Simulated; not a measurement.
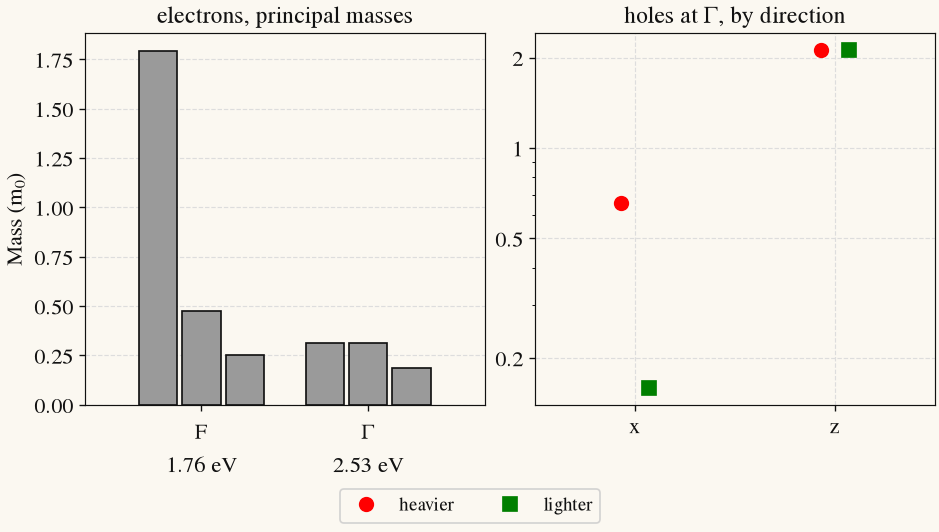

Effective masses at the band extrema of RbLuSe₂, space group R-3m, 4 atoms in the primitive cell, in a cell relaxed beforehand (a = 4.092 Å, c = 23.534 Å (hexagonal axes)), in units of the free-electron mass, from finite differences of the levels. Left, the three principal masses of each conduction valley, with its energy above the valence top; right, the masses of the bands that meet at the valence top.

Method: PBEsol, all-electron LAPW, no spin polarisation, no spin-orbit coupling, 6×6×6 k mesh.

> What are the masses of the lowest valley?

It lies at F, 1.76 eV above the valence top, with principal masses 1.79, 0.477 and 0.251. Its 3 equivalent valleys give a density-of-states mass N^(2/3) (m1 m2 m3)^(1/3) = 1.25.

> How do the hole masses depend on direction?

Along x (in the plane) 0.656 and 0.159; along z (along c) 2.12 and 2.12.

Not shown: a further valence band at Γ, 0.384 eV under the top.

| valley | energy (eV) | valleys | m1 | m2 | m3 |
| --- | --- | --- | --- | --- | --- |
| F | 1.76 | 3 | 1.79 | 0.477 | 0.251 |
| Γ | 2.53 | 1 | 0.313 | 0.313 | 0.188 |

Spin-orbit coupling is left out, which matters for Lu and Se. LDA, GGA and most meta-GGA functionals understate gaps. Semilocal functionals put the filled 4f levels of Lu too high. Without spin-orbit coupling the bands that meet at the top aren't the heavy and light holes of experiment. An understated gap makes light masses too light.

The run behind this (4 atoms in its input) took 63 s of wall time on one thread of Intel Xeon Platinum 8488C (Sapphire Rapids), with a peak memory of 0.64 GiB. Launch command: `dft run input.yaml --threads 1 --pin off --max-ram 3072MiB --backend cpu --events-out ev --progress --plain --runs-dir out`. The host was shared, and the program was a development build.
